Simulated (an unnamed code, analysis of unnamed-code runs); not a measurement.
# H_O in SiO2 (P3_121): configuration coordinates (+1/0)

How strongly does a change of charge at H_O couple to the lattice of SiO2 (P3_121)? We take a cell of 72 host atoms with 1 O taken out and 1 H put in, with the states relaxed beforehand.

Main program and level: unnamed code; plane-wave PAW DFT, r2SCAN; two charge states of a defect supercell on the line between their minima, with what follows for optical transitions and capture.

### 1. The structure

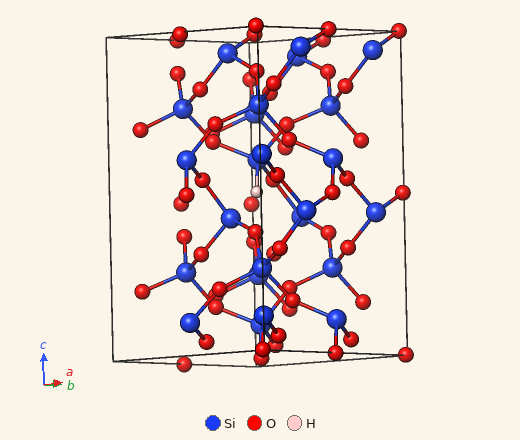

The starting structure, seen from a free direction (silicon blue, oxygen red, hydrogen pink). Bonds to atoms that aren't drawn are left out. Some periodic images of atoms are drawn too.

The cell holds 72 atoms: 24 Si, 47 O and 1 H. Cell: a = 9.839 Å, b = 9.839 Å, c = 10.832 Å, α = 90.0°, β = 90.0°, γ = 120.0°. It derives from SiO2 (space group P3_121). Nearest the centre at fractional (0.293, 0.428, 0.559): H18 at 0.37 Å, Si12 at 1.72 Å, Si28 at 1.85 Å, O13 at 2.54 Å, O32 at 2.73 Å, O7 at 2.79 Å, O17 at 2.80 Å, O6 at 2.87 Å.

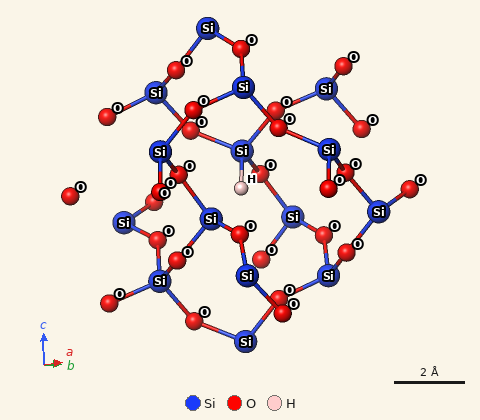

The atoms within 5 Å of the centre. Bonds to atoms that aren't drawn are left out.

The host's dielectric constants go in as inputs: (2.48, 2.48, 2.52) for the electrons alone, (4.62, 4.62, 4.84) with the ions, from a response run on this crystal (DFPT, PBEsol) at that run's own cell.

The cell's shortest repeat is 9.8 Å.

Found beforehand by place-levels on the two relaxed states: the level (+1/0) lies 4.12 eV above the valence top of a gap of 6.60 eV (r2SCAN).

### 2. Charge 0 at its own minimum

This point is the zero of the line: the relaxed structure of the state that holds the electron.

Input file cc1.q0_M1.l0/input.yaml:

```yaml
crystal:
  lattice:
    - [9.83930784, 0.0, 0.0]
    - [-4.91965392, 8.52109054, 0.0]
    - [0.0, 0.0, 10.83216049]
  atoms:
    - { symbol: Si, position: [0.23699658445, 0.00191348199, 0.16365841087] }
    - { symbol: Si, position: [0.00414459942, 0.2291919398, 0.33111009529] }
[... 3 atom lines left out ...]
    - { symbol: O, position: [0.43276241368, 0.26588894686, 0.44176085386] }
    - { symbol: O, position: [0.13883911908, 0.19475741562, 0.38136566287] }
    - { symbol: O, position: [0.07115171336, 0.36186258043, 0.2240731496] }
[... 1 atom line left out ...]
    - { symbol: Si, position: [0.23346492065, 0.00686420144, 0.66576525246] }
    - { symbol: Si, position: [-0.00041621635, 0.23552875751, 0.83629990823] }
    - { symbol: Si, position: [0.27462531097, 0.26270502315, 0.48902927453] }
    - { symbol: O, position: [0.20663717647, 0.14303356457, 0.6076599605] }
    - { symbol: O, position: [0.36415466334, 0.07402362573, 0.77396984933] }
    - { symbol: O, position: [0.43217332913, 0.29851653677, 0.93916077217] }
    - { symbol: O, position: [0.13898730431, 0.21222212995, 0.89123730174] }
    - { symbol: O, position: [0.06265716131, 0.37445080331, 0.73466165383] }
    - { symbol: H, position: [0.27490965187, 0.44770046759, 0.57410044339] }
    - { symbol: Si, position: [0.23245668677, 0.49999178402, 0.16622542074] }
[... 3 atom lines left out ...]
    - { symbol: O, position: [0.35976252346, 0.57261167846, 0.27658241342] }
    - { symbol: O, position: [0.42194362514, 0.78769924966, 0.44858125133] }
    - { symbol: O, position: [0.13419684331, 0.70933098234, 0.39282849151] }
[... 2 atom lines left out ...]
    - { symbol: Si, position: [0.22293358043, 0.51400776151, 0.67642255281] }
[... 1 atom line left out ...]
    - { symbol: Si, position: [0.26158892884, 0.77146772035, 0.50319127734] }
    - { symbol: O, position: [0.19519981939, 0.64992341754, 0.61832393466] }
    - { symbol: O, position: [0.35824641159, 0.57922738873, 0.78127807815] }
[... 5 atom lines left out ...]
    - { symbol: Si, position: [0.510230005, 0.22427590312, 0.32790343485] }
[... 3 atom lines left out ...]
    - { symbol: O, position: [0.93986444235, 0.2897010039, 0.4445935764] }
[... 4 atom lines left out ...]
    - { symbol: Si, position: [0.50149291894, 0.23488205901, 0.83246196098] }
    - { symbol: Si, position: [0.77421745327, 0.26335955153, 0.49679644437] }
[... 1 atom line left out ...]
    - { symbol: O, position: [0.86987788169, 0.0738148098, 0.77315190187] }
[... 2 atom lines left out ...]
    - { symbol: O, position: [0.57649980877, 0.3631708002, 0.72338593968] }
[... 2 atom lines left out ...]
    - { symbol: Si, position: [0.49441729795, 0.73349620791, 0.33717991515] }
[... 4 atom lines left out ...]
    - { symbol: O, position: [0.62878039314, 0.70370907556, 0.39368110826] }
[... 2 atom lines left out ...]
    - { symbol: Si, position: [0.73733468653, 0.4966576408, 0.66221330822] }
    - { symbol: Si, position: [0.49990374185, 0.73940139964, 0.83711042818] }
    - { symbol: Si, position: [0.76240889726, 0.76224689031, 0.4991721611] }
    - { symbol: O, position: [0.70402837255, 0.62771568864, 0.60359523231] }
[... 2 atom lines left out ...]
    - { symbol: O, position: [0.63199417844, 0.70556068388, 0.89245119713] }
    - { symbol: O, position: [0.57345040948, 0.86971593103, 0.72916935308] }
    - { symbol: O, position: [0.79100383315, 0.92304062381, 0.56117869387] }
  host:
    repeats: [2, 2, 2]
    atoms:
      - { symbol: Si, position: [0.46890529, 0.0, 0.33333333] }
      - { symbol: Si, position: [0.0, 0.46890529, 0.66666667] }
      # ... 7 more atoms of the perfect host
basis:
  ecutwfc: 500
  xc_grid: 2
hamiltonian:
  xc: r2scan
kpoints:
  mp_grid: { grid: [1, 1, 1] }
magnetization:
  spin_polarized: true
  initial_magnetization: 1
  spin_locking: { lock_magnetization: hard }
scf:
  occupations: { method: fermi_dirac, width: 0.01 }
  max_iter: 100
output:
  forces: true
  charged_corrections:
    epsilon: [2.48, 2.48, 2.52]
    static_epsilon: [4.62, 4.62, 4.84]
    defect_position: [0.293448, 0.428007, 0.558907]
  eigenvalues: true
checkpoint:
  read: "../q0_M1.relax_smeared.run"
  write: "../cc1.q0_M1.l0.run"
  compress: false
  write_wavefunctions: false
  write_every: 100000
```

The run is started by

```console
$ dft run input.yaml --threads 4 --pin off --max-ram 14131MiB --backend cpu --events-out ev --progress --plain --runs-dir out
```

Numbers of over 12 decimals in the logs are rounded to 6 here.

The program printed:

```text
[... repeated set-up lines and file paths are left out, and long positions are rounded to six places ...]
Warning: This run holds its total moment fixed (magnetization.spin_locking.lock_magnetization: hard) and mixes its density by anderson or broyden (scf.mixing.algorithm, typed or taken by auto). [...]
Engine: dft, aarch64-unknown-linux-gnu
Pseudopotentials: kind: paw
Pseudopotential: Si, paw, valence charge 4, recommended cutoff 500 eV (meta_gga), Si.paw
Pseudopotential: O, paw, valence charge 6, recommended cutoff 500 eV (meta_gga), O.paw
Pseudopotential: H, paw, valence charge 1, recommended cutoff 500 eV (meta_gga), H.paw
Functional definition: r2SCAN
  parameter k0 = 0.174
  parameter k1 = 0.065
  parameter a1 = 4.9479
  exchange = r2scan_x(k0 = k0, k1 = k1, a1 = a1)
  correlation = r2scan_c
Crystal: 72 atoms, lattice volume = 908.186 Å³
Basis set: ecut = 500 eV, 23025 PW (Γ), exchange–correlation on 144×144×160 points (8 copies of the dense FFT grid, shifted against one another)
Bands: 262, of which v1, the nominal top of the filled ones, is band 190 counted from 1 (189 counted from 0)
Symmetry: 1 space group operations
Space group: P1 (ITA 1), of the structure as read, at distance tolerance 9.7e-5 Å
Magnetic group: BNS 1.1 (UNI 1), of the structure as read, at distance tolerance 9.7e-5 Å
k-points: 1
Non-local potential: Si, projectors of the file, l = 0: 2, l = 1: 2, l = 2: 2
Non-local potential: O, projectors of the file, l = 0: 2, l = 1: 2, l = 2: 1
Non-local potential: H, projectors of the file, l = 0: 2, l = 1: 1
PAW form: soft (Blöchl's): semilocal exchange-correlation on the pseudo side does not see the compensation charge
PAW frozen core: Si, regenerated for the run's functional (the file was generated under x = pbe(κ = 0.804, μ = 0.219515), c = pbe(β = 0.066725))
PAW frozen core: O, regenerated for the run's functional (the file was generated under x = pbe(κ = 0.804, μ = 0.219515), c = pbe(β = 0.066725))
PAW one-centre angular grid: Si, 302 points (default); XC on 160 Gauss nodes
PAW one-centre angular grid: O, 302 points (default); XC on 160 Gauss nodes
PAW one-centre angular grid: H, 302 points (default); XC on 160 Gauss nodes
Initial density: read from a saved state, or passed on in memory by an earlier SCF of this step, an earlier step, the calling program or the single point that the run made first
Stability of the state it starts from, as read at its close in the collinear treatment: not read, because the mixer in use, unlike msr1, does not test its closes by its own steps (another_mixer); its run was given moments
Starting moments: Σ|m| = 1 μB on 72 of 72 sites; this step starts from the density that it was given
Initial wavefunctions: those read from a saved state, or passed on in memory by an earlier step or the calling program
Functional: x = r2scan, c = r2scan; τ floored in thin density (d = 2e-4 eV/Å³)
SCF iter   1: F=—  HF=-42165.119467 eV  |F-HF|=—  |Δ(HF+E_count)|=         —  Δρ=6.90e-7 (↑6.90e-7 ↓6.88e-7)  dr2=2.12e-8  dr2_τ=1.48e-10  dr2_m=7.03e-12  M=1.000 μB ∫|m|=1.090 μB  β_m=1.20  ethr=1.78e-11  ⟨swp⟩=3.5  Hψ=1253  notcnv=0
preconditioner: auto → Resta (q_TF=auto, 2.358 Å⁻¹)  ε∞=2.8  [insulator: Δε(μ)=2.982 eV  Ē_g=17.962 eV  σ=0.010 eV  W_gap=1.00  n_scr=212 (ndim 8)  ℏωp=24.0 eV  f_vac=0.109  D(μ)=0.00/eV (n_scr^D=0)  ε∞_Penn≈2.8]
spin=Collinear: Resta preconditioning applied to the charge; magnetization (m = ρ↑ − ρ↓) channel mixes plain (no charge-response kernel on spin).
SCF iter   2: F=-42165.119467 eV  HF=-42165.119467 eV  |F-HF|=5.61e-9  |Δ(HF+E_count)|=   3.91e-9  Δρ=5.18e-7 (↑5.18e-7 ↓5.17e-7)  dr2=1.27e-8  dr2_τ=8.71e-11  dr2_m=4.51e-13  M=1.000 μB ∫|m|=1.090 μB  ethr=5.61e-12  ⟨swp⟩=2.0  Hψ=895  notcnv=0
SCF 1 converged in 2 iterations: F = -42165.119467 eV  dr2 = 1.27e-8
  greatest PAW one-centre occupation: 0.876 electrons in one spin orbital (limit 2), on the O atom at site 5 (counted from 0), in its partial waves of l = 0
this state was not tested for a lower state beside it, because the mixer in use, unlike msr1, does not test its closes by its own steps (another_mixer; see scf.mixing.algorithm and scf.lower_state_search)
SCF converged after 2 iterations
Magnetization: 1.0000 μB (190.0000 up, 189.0000 down)
Absolute magnetization: 1.0951 μB (∫|ρ↑−ρ↓|, with the PAW one-centre terms)
Spin contamination: 0.0047 ħ² per cell (⟨S²⟩ above its minimum at these occupations)
Per-site moments (μB) at R_I (Å): [(4.162946700891711e-5, 0.663561), (0.000126822, 0.664674), (4.654304144352579e-6, 0.665584), [... 69 left out ...]
Free energy (F): -42165.119467 eV
Harris-Foulkes:  -42165.119467 eV  (|F-HF|=5.61e-9)
Internal energy: -42165.119467 eV  (E = F + TS)
E sigma→0 (E₀):  -42165.119467 eV
Fermi energy:    6.839974 (↑ 7.200308, ↓ 4.965381) eV
--- Per-component energies (eV) ---
  E_band       = -1912.751352
  E_kinetic    = 9555.129247
  E_local      = -23523.193278  (includes V_loc(G=0)·N_el)
  E_nonlocal   = 2787.490490
  E_hartree    = 8503.960639
  E_xc         = -4738.608212
  E_vxc        = -6263.264529  (∫ρ·V_xc dr)
  E_paw        = -20043.291678  (= ΣΔE_a)
  E_vpaw       = -1869.437359  (= ΣTr[D̂ρ^β])
  E_aug_tail   = 0.049131  (compensation charges beyond the density's cutoff)
  E_vtau       = 392.552813  (kinetic-family band-sum trace: ∫τ·v_τ [+ j·A + Jᵃ·Aᵃ] dr)
  E_ewald      = -14703.320192
  E_core_change = -3.335615  (= ΣΔE_core)
  E_smearing   = -0.000000  (= −TS)
  E_closure    = -0.000000  (closes the sum)
  Σ components = -42165.119467   (vs F -42165.119467, Δ=0.00e0)
--- Forces (eV/Å), atoms counted from 1 ---
  atom   1  Si    -0.00135757    -0.00013049    -0.00116296
  atom   2  Si     0.00105259    -0.00114641    -0.00005616
  [... 3 atoms left out ...]
  atom   6  O      0.00151343    -0.00093774    -0.00127449
  atom   7  O     -0.00039649     0.00126270     0.00140649
  [... 4 atoms left out ...]
  atom  12  Si     0.00052725     0.00315227    -0.00041721
  atom  13  O     -0.00183859     0.00132888    -0.00029830
  [... 3 atoms left out ...]
  atom  17  O      0.00113958    -0.00122967    -0.00023890
  atom  18  H     -0.00132310    -0.00245720    -0.00380464
  [... 9 atoms left out ...]
  atom  28  Si    -0.00166220    -0.00198276     0.00417902
  [... 2 atoms left out ...]
  atom  31  O      0.00086609     0.00217889    -0.00181895
  atom  32  O      0.00070468     0.00155377    -0.00050231
  [... 9 atoms left out ...]
  atom  42  O      0.00361912     0.00114917     0.00045715
  [... 30 atoms left out ...]
  max |Σ_I F_I| component: 2.85e-3 eV/Å
--- Band table (eV) ---
  k-point 0 ↑: bands = ["-18.3700", "-17.9370", "-17.9176", "-17.9096", [... 254 left out ...] "14.7711", "14.8142", "14.8572", "14.8687"]
  k-point 0 ↓: bands = ["-18.3656", "-17.9348", "-17.9161", "-17.9021", [... 254 left out ...] "14.7820", "14.8394", "14.8845", "14.8942"]
```

Run time: 14 s. Hardware: 4 threads of Arm Neoverse V1, shared host; peak memory 2 GiB; 54 s of CPU time.

### 3. The two energy curves

The two minima differ in many coordinates; the straight line between them reduces these to one, along which both energy curves can be drawn. Points beyond both ends test how harmonic the wells are.

Structures on the straight line R(λ) = R₀ + λ (R₁ − R₀), with the centre of mass held: λ = 0 is the minimum of charge 0, λ = 1 that of charge +1. Each run starts from a saved state.

One of them, charge +1, at λ = -0.6:

The input cc1.qp1.lm0.6/input.yaml repeats cc1.q0_M1.l0/input.yaml but for the atoms, which stand at λ = -0.6, and these sections:

```yaml
total_charge: 1
output:
  forces: true
  charged_corrections:
    epsilon: [2.48, 2.48, 2.52]
    static_epsilon: [4.62, 4.62, 4.84]
    defect_position: [0.293448, 0.428007, 0.558907]
checkpoint:
  read: "../qp1.relax_smeared.run"
  write: "../cc1.qp1.lm0.6.run"
  compress: false
  write_wavefunctions: false
  write_every: 100000
```

Left out against it: magnetization.

The program printed:

```text
[...]
Warning: checkpoint.read: the run can stay near the saved state's solution: 72 site(s) moved relative to the saved geometry (max |Δs| = 5.560e-2 fractional); [...]
[...]
Crystal: 72 atoms, lattice volume = 908.186 Å³
Basis set: ecut = 500 eV, 23025 PW (Γ), exchange–correlation on 144×144×160 points (8 copies of the dense FFT grid, shifted against one another)
[...]
E_corr1          = +0.845468  (monopole, q²α_M/2ε̄L, of the cell on which ε is isotropic)
  F Makov-Payne    = n/a  (the rows are of the electrons' constant alone; dft place-levels tells what screens the charge)
  no potential alignment in this run, which stands beside a crystal: run the host's input off dft write-host-input, and read the two finished runs by dft place-levels (neither reads a slab, a wire or a sheet, whose cell leaves a vacuum)
--- Band table (eV) ---
[...]
[key lines of the parts left out:]
SCF converged after 11 iterations
Free energy (F): -42167.871815 eV
Fermi energy:    2.736530 eV
```

Elapsed: 16 s, on 4 threads; peak memory 1.4 GiB.

One of them, charge 0, moment 1, at λ = -0.6:

The input cc1.q0_M1.lm0.6/input.yaml has the atoms of cc1.qp1.lm0.6/input.yaml; these sections differ:

```yaml
magnetization:
  spin_polarized: true
  initial_magnetization: 1
  spin_locking: { lock_magnetization: hard }
checkpoint:
  read: "../q0_M1.relax_smeared.run"
  write: "../cc1.q0_M1.lm0.6.run"
  compress: false
  write_wavefunctions: false
  write_every: 100000
```

Left out against it: total_charge.

The program printed:

```text
[...]
Crystal: 72 atoms, lattice volume = 908.186 Å³
Basis set: ecut = 500 eV, 23025 PW (Γ), exchange–correlation on 144×144×160 points (8 copies of the dense FFT grid, shifted against one another)
Bands: 262, of which v1, the nominal top of the filled ones, is band 190 counted from 1 (189 counted from 0)
Symmetry: 1 space group operations
[...]
atom  18  H      0.80711504    -0.53528841    -1.24136592
  [... 9 atoms left out ...]
  atom  28  Si    -2.03720931     1.23798474     2.51741682
  [... 2 atoms left out ...]
  atom  31  O      1.53537984    -0.94957185    -0.86703514
  atom  32  O     -0.28520814    -0.72192851    -1.13445675
  [... 9 atoms left out ...]
  atom  42  O      0.12615481    -0.03690858    -0.05054447
  [... 30 atoms left out ...]
  max |Σ_I F_I| component: 3.08e-3 eV/Å
--- Band table (eV) ---
[...]
[key lines of the parts left out:]
SCF converged after 12 iterations
Magnetization: 1.0000 μB (190.0000 up, 189.0000 down)
Free energy (F): -42164.386364 eV
Fermi energy:    5.375487 (↑ 6.413958, ↓ 4.348908) eV
```

Wall time 37 s (4 threads); peak memory 2.2 GiB.

All points, each state counted from its own lowest energy (eV):

| λ | Q (amu½ Å) | charge +1 | charge 0, moment 1 |
| --- | --- | --- | --- |
| -0.6 | -3.110 | 3.7520 | 0.7331 |
| -0.3 | -1.555 | 2.4842 | 0.1704 |
| 0 | 0.000 | 1.4953 | 0.0000 |
| 0.33 | 1.711 | 0.6973 | 0.1726 |
| 0.67 | 3.473 | 0.1799 | 0.6404 |
| 1 | 5.184 | 0.0000 | 1.2983 |
| 1.3 | 6.739 | 0.1734 | 1.9172 * |
| 1.6 | 8.294 | 0.7546 | 2.6187 * |

A star marks a point that may lie on another electronic state: levels at the Fermi energy are partly filled, the spin density has changed much against the state's minimum, or the energy drops under the curve of the other points.

The 16 points took 7.1 min together, 16 s each at the median.

On a common scale the upper curve is charge +1 with an electron at the conduction bottom, so its minimum is set 2.48 eV (gap less level) over that of charge 0.

### 4. Configuration-coordinate diagram

Each curve is fitted by a parabola E = ½ Ω² Q² through its own minimum; ħΩ is the phonon energy of the one effective mode and S = relaxation energy / ħΩ its Huang–Rhys factor.

Starred points are left out of the fits.

ΔQ = 5.184 amu½ Å, ΔR = 1.291 Å, so the mode's mass is 16.1 amu. Point groups read at 0.1 Å tolerance: 1 (lower state), 1 (upper state).

| state | ħΩ (meV) | relaxation energy (eV) | S | largest miss of the parabola (meV) |
| --- | --- | --- | --- | --- |
| charge +1 | 21.5 | 1.495 | 69.70 | 222.1 |
| charge 0, moment 1 | 20.8 | 1.298 | 62.33 | 231.2 |

The fit is rough: for the upper state it misses by up to 222 meV, the two points next to the minimum give ħΩ = 23 meV, and relaxation energy and ΔQ alone give 22 meV; for the lower state it misses by up to 231 meV, the two points next to the minimum give ħΩ = 23 meV, and relaxation energy and ΔQ alone give 20 meV.

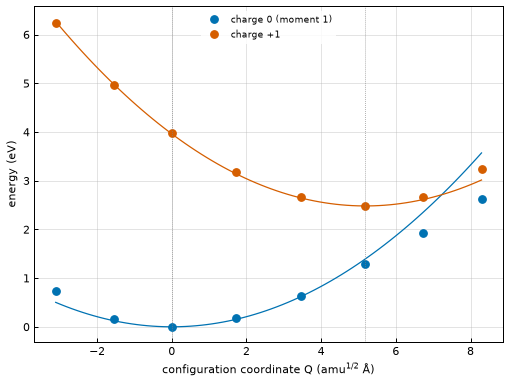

Both curves on one scale: computed points and the parabolas through each minimum. Dotted lines mark the two minima.

[end of part 1 of 2]

[Logs are printed without paths, hosts, clocks, repeated set-up lines and the standing remarks that a program may print on its own settings, such as how far it seeks lower states.]

[Hosts, paths, dates, database ids (printed as entryN), source tags and the programs' standing remarks are cut or masked in the printed files.]

[For some hosts the program warned that the k-mesh of the response run may be too coarse for force constants and the static dielectric constant; such warnings are not shown here.]
